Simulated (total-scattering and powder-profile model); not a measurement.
# How small crystallites broaden the lines of Be₄B

Be₄B, tetragonal, space group P4/nmm (No. 129), with a = 3.369 Å and c = 7.050 Å. The lines were simulated for Cu Kα₁ radiation with everything equal but the crystallites: large ones, ones of 30 nm and 5 nm, and ones with a microstrain of 0.4 %. The left panel shows the shape that the simulation gives one line, without its neighbours; the right one shows the widths of all lines.

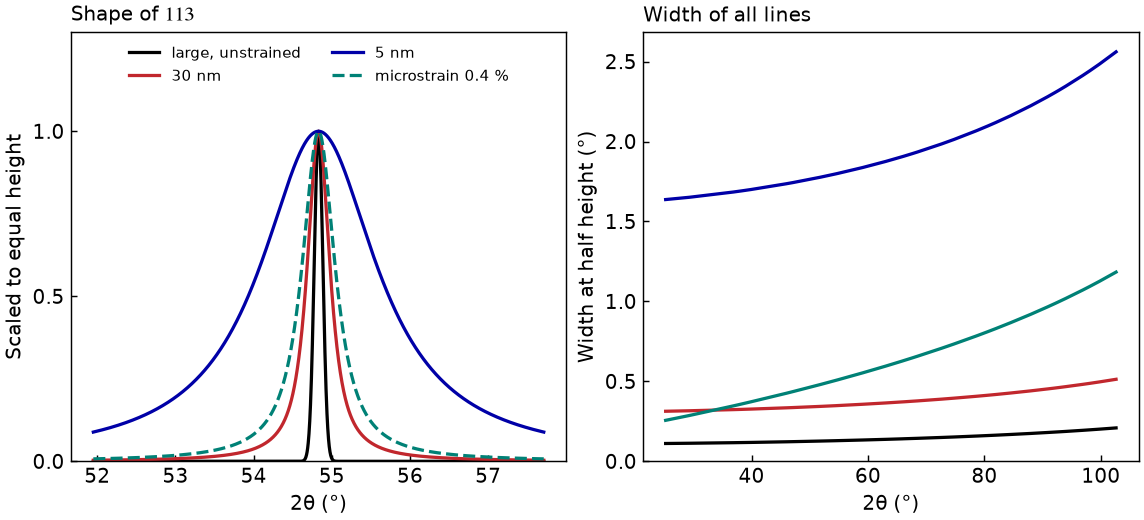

(113) at 54.8° is 0.129° wide for large, unstrained crystallites, which is the instrument's share, and 1.800° for crystallites of 5 nm. Scherrer's formula D = 0.9λ/(β cos θ), with the difference of 1.671° as β, gives 5.4 nm, close to the 5 nm put in. Microstrain, a spread of the lattice constants, broadens lines by 4ε tan θ and so acts most at high angles (0.256° to 1.183° wide over this range at 0.4 %), while the size broadens them by 1/cos θ, nearly evenly at low angles. That difference tells the two apart.
